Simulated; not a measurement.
# K7RbCl8 (K on 88 % of the Rb sites, one arrangement): spectral function in the small cell's zone, part 2 of 4

Aim: the bands of K7RbCl8 (K on 88 % of the Rb sites, one arrangement) unfolded onto the small cell's zone, to see what the second element does to them.

DFT, LDA, plane-wave PAW, default files, scalar-relativistic.

So far: The structure; Relaxing the atoms.

The structure was built from a prototype and need not be the compound's stable phase.

### Step 3. Effective bands

The supercell folds the bands of 8 small cells together. Projecting each state on the small cell's wave vectors undoes that and gives the initial-state part of what angle-resolved photoemission maps, without matrix elements.

Input file input.yaml:

```yaml
crystal:
  lattice:
    - [7.2945, 0.0, 0.0]
    - [0.0, 7.2945, 0.0]
    - [0.0, 0.0, 7.2945]
  atoms:
    - { symbol: K, position: [0.0, 0.0, 0.0] }
    - { symbol: K, position: [0.0, 0.0, 0.5] }
    - { symbol: K, position: [0.0, 0.5, 0.0] }
    - { symbol: K, position: [0.0, 0.5, 0.5] }
    - { symbol: Rb, position: [0.5, 0.0, 0.0] }
    - { symbol: K, position: [0.5, 0.0, 0.5] }
    - { symbol: K, position: [0.5, 0.5, 0.0] }
    - { symbol: K, position: [0.5, 0.5, 0.5] }
    - { symbol: Cl, position: [0.2468637183, 0.2531362817, 0.2531362817] }
    - { symbol: Cl, position: [0.2468637183, 0.2531362817, 0.7468637183] }
    - { symbol: Cl, position: [0.2468637183, 0.7468637183, 0.2531362817] }
    - { symbol: Cl, position: [0.2468637183, 0.7468637183, 0.7468637183] }
    - { symbol: Cl, position: [0.7531362817, 0.2531362817, 0.2531362817] }
    - { symbol: Cl, position: [0.7531362817, 0.2531362817, 0.7468637183] }
    - { symbol: Cl, position: [0.7531362817, 0.7468637183, 0.2531362817] }
    - { symbol: Cl, position: [0.7531362817, 0.7468637183, 0.7468637183] }
kpoints:
  mp_grid: { grid: [4, 4, 4] }
scf:
  occupations: { method: fermi_dirac, width: 0.02 }
  n_extra_bands: 20
hamiltonian:
  xc: lda
  pseudopotentials: { kind: paw }
output:
  forces: true
  stress: true
  efg: { contact_densities: true }
  dos:
    projected: true
    de: 0.05
    e_range: [-30, 12]
    method: { smearing: { sigma: 0.1, scheme: gaussian } }
  eigenstates:
    kpoints:
      - [0.0, 0.0, 0.0]
      - [0.0, 0.16666667, 0.0]
      - [0.0, 0.33333333, 0.0]
      - [0.0, 0.5, 0.0]
      - [0.0, -0.33333333, 0.0]
      - [0.0, -0.16666667, 0.0]
      # [... 31 more points ...]
      - [0.0, 0.0, 0.33333333]
      - [0.0, 0.0, 0.16666667]
    e_range: [-12.0, 8.0]
    unfold: { supercell_matrix: [[2, 0, 0], [0, 2, 0], [0, 0, 2]] }
```

Started as:

```sh
> dft run input.yaml --threads 8 --pin off --max-ram 12288MiB --backend cpu --events-out ev --progress --plain --runs-dir out
```

Numbers of over 12 decimals in the logs are rounded to 6 here.

The program printed:

```text
[...]
Rb: output.efg is read without spin–orbit coupling, which moves field gradients at and beside such atoms by some per cent and up to a factor of two; PAW files take it under magnetization.noncollinear and magnetization.spin_orbit
[...]
Crystal: 16 atoms, lattice volume = 388.138 Å³
Basis set: ecut = 420 eV, 7521 PW (Γ)
Bands: 84, of which v1, the nominal top of the filled ones, is band 64 counted from 1 (63 counted from 0)
Symmetry: 48 space group operations
[...]
k-points: 10 of 64
[...]
SCF iter   1: F=—  HF=-22028.389093 eV  |F-HF|=—  |Δ(HF+E_count)|=         —  Δρ=7.44e-3  dr2=2.13e-1  ethr=1.77e-3  ⟨swp⟩=11.5  Hψ=4752  notcnv=0  defer=1
[...]
SCF iter   6: F=-22028.318291 eV  HF=-22028.318291 eV  |F-HF|=1.03e-8  |Δ(HF+E_count)|=   6.91e-7  Δρ=3.64e-6  dr2=5.34e-8  ethr=7.81e-11  ⟨swp⟩=10.2  Hψ=4707  notcnv=0
SCF 1 converged in 6 iterations: F = -22028.318291 eV  dr2 = 5.34e-8
[...]
NSCF: frozen V_eff on 39 k-points
SCF converged after 6 iterations
Free energy (F): -22028.318291 eV
[...]
Internal energy: -22028.318291 eV  (E = F + TS)
E sigma→0 (E₀):  -22028.318291 eV
Fermi energy:    5.951379 eV
[...]
--- Forces (eV/Å), atoms counted from 1 ---
  atom   1  K      0.00000000    -0.00000000     0.00000000
  atom   2  K      0.00000000     0.00000000     0.00000000
  atom   3  K      0.00000000    -0.00000000    -0.00000000
  atom   4  K     -0.00000000    -0.00000000     0.00000000
  atom   5  Rb     0.00000000    -0.00000000    -0.00000000
  atom   6  K      0.00000000    -0.00000000     0.00000000
  atom   7  K     -0.00000000    -0.00000000     0.00000000
  atom   8  K     -0.00000000     0.00000000     0.00000000
  atom   9  Cl     0.02135105    -0.02135105    -0.02135105
  atom  10  Cl     0.02135105    -0.02135105     0.02135105
  atom  11  Cl     0.02135105     0.02135105    -0.02135105
  atom  12  Cl     0.02135105     0.02135105     0.02135105
  atom  13  Cl    -0.02135105    -0.02135105    -0.02135105
  atom  14  Cl    -0.02135105    -0.02135105     0.02135105
  atom  15  Cl    -0.02135105     0.02135105    -0.02135105
  atom  16  Cl    -0.02135105     0.02135105     0.02135105
  max |Σ_I F_I| component: 2.08e-17 eV/Å
--- Stress (GPa, compression-positive) ---
        0.231579       0.000000       0.000000
        0.000000       0.231579       0.000000
        0.000000       0.000000       0.231579
  P = ⅓ Tr σ = 0.2316 GPa (2.316 kbar)
--- PAW observables at the nuclei: V_zz in 10²¹ V/m², potentials from the cell's mean, atoms counted from 1 ---
  atom   1  K  V_zz =    +0.250624   η = 0.0000   by run symmetry: allowed
            electrostatic potential = -2064.887011 V   contact ρ = 34516.901419 e/Å³
  atom   2  K  V_zz =    -0.177084   η = 0.0000   by run symmetry: allowed
            electrostatic potential = -2065.020957 V   contact ρ = 34516.956044 e/Å³
  atom   3  K  V_zz =    -0.177084   η = 0.0000   by run symmetry: allowed
            electrostatic potential = -2065.020957 V   contact ρ = 34516.956044 e/Å³
  atom   4  K  V_zz =    +0.000000   η = 0.0000   by run symmetry: forbidden
            electrostatic potential = -2065.161944 V   contact ρ = 34517.035053 e/Å³
  atom   5  Rb V_zz =    -0.000000   η = 0.0000   by run symmetry: forbidden
            electrostatic potential = -5305.402220 V   contact ρ = 360324.593255 e/Å³
  atom   6  K  V_zz =    +0.250624   η = 0.0000   by run symmetry: allowed
            electrostatic potential = -2064.887011 V   contact ρ = 34516.901419 e/Å³
  atom   7  K  V_zz =    +0.250624   η = 0.0000   by run symmetry: allowed
            electrostatic potential = -2064.887011 V   contact ρ = 34516.901419 e/Å³
  atom   8  K  V_zz =    -0.177084   η = 0.0000   by run symmetry: allowed
            electrostatic potential = -2065.020957 V   contact ρ = 34516.956044 e/Å³
  atom   9  Cl V_zz =    -0.549721   η = 0.0000   by run symmetry: allowed
            electrostatic potential = -1775.435143 V   contact ρ = 23904.111975 e/Å³
  atom  10  Cl V_zz =    -0.549721   η = 0.0000   by run symmetry: allowed
            electrostatic potential = -1775.435143 V   contact ρ = 23904.111975 e/Å³
  atom  11  Cl V_zz =    -0.549721   η = 0.0000   by run symmetry: allowed
            electrostatic potential = -1775.435143 V   contact ρ = 23904.111975 e/Å³
  atom  12  Cl V_zz =    -0.549721   η = 0.0000   by run symmetry: allowed
            electrostatic potential = -1775.435143 V   contact ρ = 23904.111975 e/Å³
  atom  13  Cl V_zz =    -0.549721   η = 0.0000   by run symmetry: allowed
            electrostatic potential = -1775.435143 V   contact ρ = 23904.111975 e/Å³
  atom  14  Cl V_zz =    -0.549721   η = 0.0000   by run symmetry: allowed
            electrostatic potential = -1775.435143 V   contact ρ = 23904.111975 e/Å³
  atom  15  Cl V_zz =    -0.549721   η = 0.0000   by run symmetry: allowed
            electrostatic potential = -1775.435143 V   contact ρ = 23904.111975 e/Å³
  atom  16  Cl V_zz =    -0.549721   η = 0.0000   by run symmetry: allowed
            electrostatic potential = -1775.435143 V   contact ρ = 23904.111975 e/Å³
--- Band table (eV; the first three rows and the last of 10) ---
  k-point 0: bands = [... 60 lower, 3.1550, 3.3578, 3.3753, 3.3753, 8.5031, 9.1693, 9.1693, 9.3636, ... 16 higher]
  k-point 1: bands = [... 60 lower, 3.1439, 3.1439, 3.3149, 3.3273, 8.9271, 9.4298, 9.4980, 9.5398, ... 16 higher]
  k-point 2: bands = [... 60 lower, 3.1927, 3.2038, 3.2087, 3.2267, 9.8330, 9.8552, 9.8596, 9.9673, ... 16 higher]
  k-point 9: bands = [... 60 lower, 2.3801, 2.4665, 2.4665, 2.4665, 11.4483, 11.4483, 11.4483, 11.4700, ... 16 higher]
```

It took 11 s on 8 threads of AMD EPYC 7B13 (Zen 3), shared host; peak memory 1.9 GiB; 81 s of CPU time.

In the SCF lines HF is the Harris–Foulkes energy and dr2 the Hartree energy of the density residual, in eV; the loop may stop once dr2 is under the threshold and the program's other checks hold. Hψ counts applications of the Hamiltonian.

Numbers from this step:

| Quantity | Value |
| --- | --- |
| pressure | 0.2316 GPa |
| gap on the k-mesh | 5.128 eV |
| zero of energy | valence-band maximum |
| share of occupied states in no projected shell | 0.0051 of the occupied states in the window |

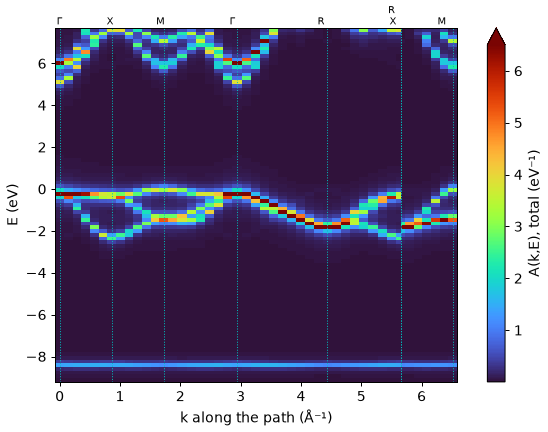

A(k,E), total over k along the path and E. Zero: valence-band maximum.

Peaks of A(k,E) at the labelled points: for each region the eleven nearest the zero at most, each over 6 % of that point's highest, and the highest may be left out; weight and spread sum the levels within three half widths or 0.3 eV, so near peaks share levels. Peaks of the spectral function:

```tsv
point	weight on	E (eV)	A (1/eV)	weight near the peak	rms spread of levels (eV)
Γ	total	-8.38	1.59	0.4	0
Γ	total	-0.22	11.78	2.973	0.006
Γ	total	5.14	3.926	0.978	0
Γ	total	6	7.339	1.998	0.054
X	total	-8.38	1.653	0.416	0
X	total	-2.3	3.652	0.993	0.024
X	total	-0.32	7.76	1.993	0.011
X	total	7.6	3.766	0.992	0.019
M	total	-8.38	1.37	0.344	0
M	total	-1.46	5.248	1.976	0.061
M	total	-1.38	5.207	1.976	0.061
M	total	0	3.934	0.994	0.013
M	total	5.8	2.602	0.991	0.112
M	total	6.02	1.774	0.991	0.112
M	total	7.1	3.933	0.993	0
R	total	-8.38	1.278	0.321	0
R	total	-1.8	11.85	2.979	0
```

Edge weights, by row:

```tsv
state (among the solved points)	E (eV)	k1	k2	k3	weight
valence top	0	0	0.5	0.5	0.332
valence top	0	0.5	0.5	0	0.332
valence top	0	0.5	0	0.5	0.332
conduction bottom	5.128	0	0	0	0.978
```

The DOS has structure finer than the step of the table below, so its rows give means over 2 eV, whole bins alone (the curve runs from -27.4 to 8.00 eV). Peaks (eV: height): total -12.9: 32.8, -11.0: 78.6, -1.5: 36.8, -0.5: 41.2; Cl 3p -1.5: 34.7, -1.0: 27.8, -0.5: 40.2; K 3p -11.0: 73.9; Cl 3s -12.9: 24.8, -11.0: 4.24; Rb 4p -8.4: 29.3.

* holds the states left over by the projection beside any projected weight of its own, shared among the starred shells. The DOS by E, zero at the valence-band maximum; means over each step; 7 of 11 lines; values in states/eV/cell:

```tsv
E (eV)	total	Cl 3p	K 3p	Cl 3s	Rb 4p	K 4s	K 4p*
-26	3.8e-4	0	0	0	0	0	0
-24	1.000	0.00444	1.0e-4	2.3e-4	0	0.0290	0
-22	0	0	0	0	0	0	0
-20	0	0	0	0	0	0	0
-18	0	0	0	0	0	0	0
-16	0	0	0	0	0	0	0
-14	0.690	0.00106	0.102	0.518	0.00389	0.0562	0
-12	22.3	0.157	15.0	6.57	0.0377	0.404	0.00537
-10	6.03	0.0244	5.60	0.399	0.00419	0.00183	0.00145
-8	3.00	0.0592	0	0.0427	2.87	0.00926	0.0198
-6	0	0	0	0	0	0	0
-4	0	0	0	0	0	0	0
-2	12.5	11.6	0	0.0388	0	0.417	0.278
0	11.5	11.2	0	0.0166	0	0.0483	0.175
2	0	0	0	0	0	0	0
4	0.00112	0	0	2.6e-4	0	7.5e-4	0
6	4.32	0.129	0	0.183	0	1.30	2.22
```

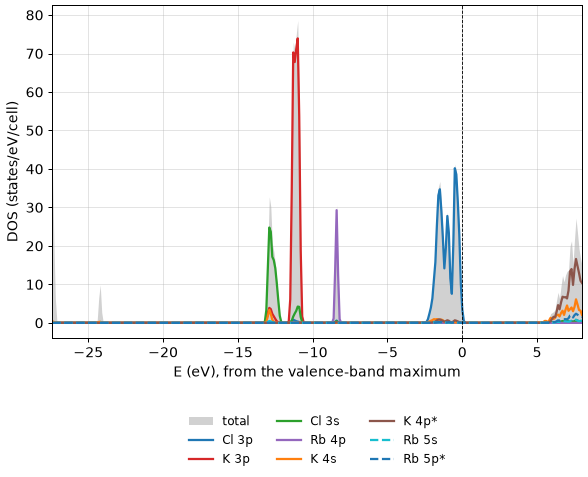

DOS against E.

This run's widths, added to any smearing of the DOS itself: Gaussian 0.3 eV, Lorentzian 0.05 eV. Intensity against binding energy, zero at the valence-band maximum; values in % of the maximum within 13 eV:

```tsv
binding energy (eV)	21.2 eV	40.8 eV	100 eV	1486.7 eV	9251.7 eV
0	23.5	3.38	8.93	4.71	1.08
2	26.5	4.15	10.2	5.56	1.73
4	0.150	0.0497	0.0700	0.0526	0.0284
6	0.0496	0.0791	0.0440	0.0615	0.0499
8	-	4.96	0.262	2.63	2.76
10	-	0.610	0.492	0.567	0.330
12	-	2.82	1.89	3.03	4.16
14	-	0.277	0.180	0.296	0.416
16	-	0.0550	0.0401	0.0588	0.0712
18	-	0.0252	0.0198	0.0294	0.0379
20	-	0.0150	0.0134	0.0224	0.0369
22	-	0.0114	0.0134	0.0307	0.0750
24	-	1.03	1.60	6.97	26.7
26	-	0.00805	0.0616	0.166	0.366
```

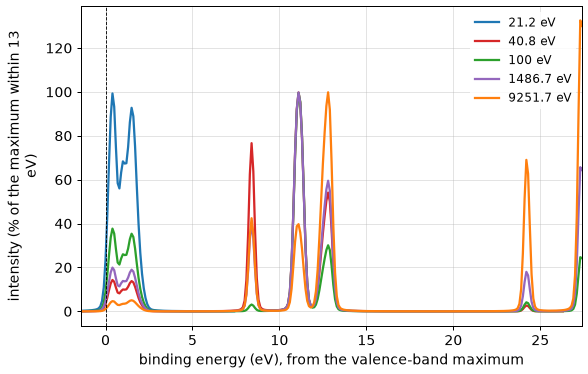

Intensity, plotted against binding energy.

Maxima picked by a test of local sharpness, so broad peaks and shoulders can be missing; peaks within 0.45 eV of a curve's cut are left out. Valence peaks, by row:

```tsv
photon energy (eV)	binding energy (eV)	height (% of the maximum within 13 eV)	main shell	its share (%)
21.2	1.524	93.24	Cl 3p	99.92
21.2	1.024	68.71	Cl 3p	99.96
21.2	0.4239	100	Cl 3p	99.98
40.8	12.82	54.29	Cl 3s	89.72
40.8	11.12	100	K 3p	92.25
40.8	8.424	76.85	Rb 4p	99.01
40.8	1.524	13.87	Cl 3p	95.77
40.8	0.4239	14.42	Cl 3p	98.84
100	24.22	4.228	Rb 4s	98.62
100	12.82	30.23	Cl 3s	84.31
100	11.12	100	K 3p	95.61
100	1.524	35.56	Cl 3p	99.3
100	1.024	26.15	Cl 3p	99.53
100	0.4239	37.98	Cl 3p	99.77
1487	24.22	18.47	Rb 4s	99.56
1487	12.82	59.68	Cl 3s	91.6
1487	11.12	100	K 3p	91.41
1487	8.424	40.21	Rb 4p	97.83
1487	1.524	19.06	Cl 3p	97.43
1487	0.4239	20.09	Cl 3p	99.19
9252	24.22	70.81	Rb 4s	99.81
9252	12.82	100	Cl 3s	97.55
9252	11.07	40.2	K 3p	60.28
9252	8.424	42.56	Rb 4p	97.25
9252	1.474	5.057	Cl 3p	81.35
9252	0.4239	4.728	Cl 3p	94.36
```

The intensity has structure finer than the step of the table below, so its rows give means over 2 eV, whole bins alone (the curve runs from -27.4 to 1.40 eV). Peaks (eV: height): Cl K-beta -1.0: 99.9; Cl L2,3 -12.7: 99.6.

Shapes are the site's partial DOS without matrix elements, which overweights lines from ligand s bands. The intensity by emission energy less the core level's binding energy, zero at the valence-band maximum; means over each step; values in % of the unpolarised maximum:

```tsv
emission energy less the core level's binding energy (eV)	Cl K-beta	Cl L2,3
-26	0.0550	0.0101
-24	0.0715	0.0153
-22	0.0641	0.0199
-20	0.0774	0.0324
-18	0.0980	0.0624
-16	0.131	0.175
-14	0.227	14.1
-12	0.812	44.3
-10	0.694	3.69
-8	0.830	0.429
-6	1.19	0.0467
-4	4.16	0.0279
-2	57.4	0.317
0	57.0	0.167
```

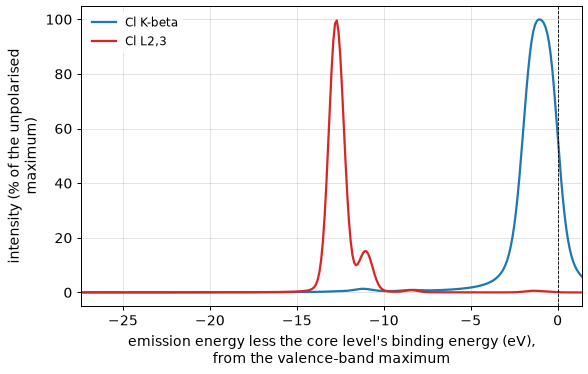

Intensity, plotted against emission energy less the core level's binding energy.

Sums over each group's atoms; left-over states aren't shared out by site; the window's lower edge cuts through K 3s, whose entries are artefacts of the cut. Site centres, by row:

```tsv
group	element	shell	occupied states	centre of occupied part (eV)	centre up to the window's top (eV)
K1	K	3s	0.7448	-27.41	-27.41
K1	K	4s	0.8847	-8.945	3.314
K1	K	3p	17.77	-11.27	-11.27
K2	K	3s	4.143	-27.37	-27.37
K2	K	4s	0.8413	-7.988	3.606
K2	K	3p	17.78	-11.16	-11.16
K4	K	3s	1.935	-27.28	-27.28
K4	K	4s	0.2865	-8.576	3.371
K4	K	3p	5.918	-11.04	-11.04
Rb5	Rb	4s	1.927	-24.22	-24.22
Rb5	Rb	5s	0.2842	-7.872	3.579
Rb5	Rb	4p	5.829	-8.462	-8.462
Cl9	Cl	3s	15.17	-12.41	-11.56
Cl9	Cl	3p	46.21	-1.12	-0.9935
```

Recipe: projected DOS times atomic cross section and asymmetry factor (linear light, 10° from the polarisation), occupied states only, Fermi edge at 77 K, a Lorentzian width of 0.05 eV growing by 0 eV per eV of binding energy, and a resolution of 0.3 eV. Curves are cut 10 eV under the photon energy, above any shell that the free atom's threshold puts out of reach, or at the lower edge of the window: 7.4 eV at 21.2 eV, 26.3 eV at 40.8 eV, 27.4 eV at 100 eV, 27.4 eV at 1486.7 eV and 27.4 eV at 9251.7 eV. A star in tables and legends marks shells that hold the states left over by the projection (0.5 % of the filled ones), a stand-in for orbitals that the files don't project on. Matrix elements of the solid and inelastic losses aren't modelled, nor non-dipole terms, which matter above 3 keV.

How the area divides among the shells (%):

```tsv
shell	21.2 eV	40.8 eV	100 eV	1486.7 eV	9251.7 eV
K 3s	0.0	0.0	5.3	11.7	22.2
K 3p	0.0	38.9	41.6	33.3	8.4
Rb 4s	0.0	0.7	1.1	4.2	15.3
Rb 4p	0.0	21.0	0.7	9.4	9.2
Cl 3s	0.0	25.2	13.6	24.5	40.9
Cl 3p	99.9	13.7	37.5	16.5	3.5
```

The window's lower edge cuts through K 3s, so the shares at energies that reach it are artefacts of the cut.

Cross sections used, in Mb an electron:

```tsv
shell	21.2 eV	40.8 eV	100 eV	1486.7 eV	9251.7 eV
K 3s	-	-	0.17	0.0019	2.4e-5
K 3p	-	0.19	0.20	8.2e-4	2.1e-6
Rb 4s	-	0.043	0.089	0.0017	4.1e-5
Rb 4p	-	0.44	0.047	0.0014	1.2e-5
Cl 3s	-	0.19	0.13	0.0012	1.4e-5
Cl 3p	2.7	0.12	0.15	3.8e-4	8.2e-7
```

States with weight above 0.08 nearest the zero at Γ of the zone, within the window kept, -8.4 to 7.8 eV (levels that the program groups as degenerate share a row):

```tsv
E (eV)	weight, total
-8.38	0.40
-0.22	2.96
5.13	0.98
5.79	0.17
5.99	1.82
```

States with weight above 0.08 nearest the zero at X of the zone, within the window kept, -8.4 to 7.8 eV (levels that the program groups as degenerate share a row):

```tsv
E (eV)	weight, total
-8.38	0.42
-2.31	0.66
-2.26	0.33
-0.33	0.99
-0.31	0.99
7.59	0.66
7.63	0.33
```

States with weight above 0.08 nearest the zero at M of the zone, within the window kept, -8.4 to 7.8 eV (levels that the program groups as degenerate share a row):

```tsv
E (eV)	weight, total
-8.38	0.34
-1.48	1.00
-1.36	0.98
-0.02	0.33
0.00	0.66
5.79	0.61
6.03	0.33
7.11	0.99
```

States with weight above 0.08 nearest the zero at R of the zone, within the window kept, -8.4 to 7.8 eV (levels that the program groups as degenerate share a row):

```tsv
E (eV)	weight, total
-8.38	0.32
-1.81	2.98
```

The largest force component on a free atom is 0.021 eV/Å, so the atoms are at rest for these settings too.

(Part 2 of 4 ends here.)

[Logs are printed without paths, hosts, clocks, repeated set-up lines and the standing remarks that a program may print on its own settings, such as how far it seeks lower states.]

[Hosts, paths, dates, database ids (printed as entryN), source tags and the programs' standing remarks are cut or masked in the printed files.]

[Maps of the electrostatic potential energy from the program leave out the sawtooth potential of an applied field or a dipole correction, so their vacuum need not be flat; work functions include it.]
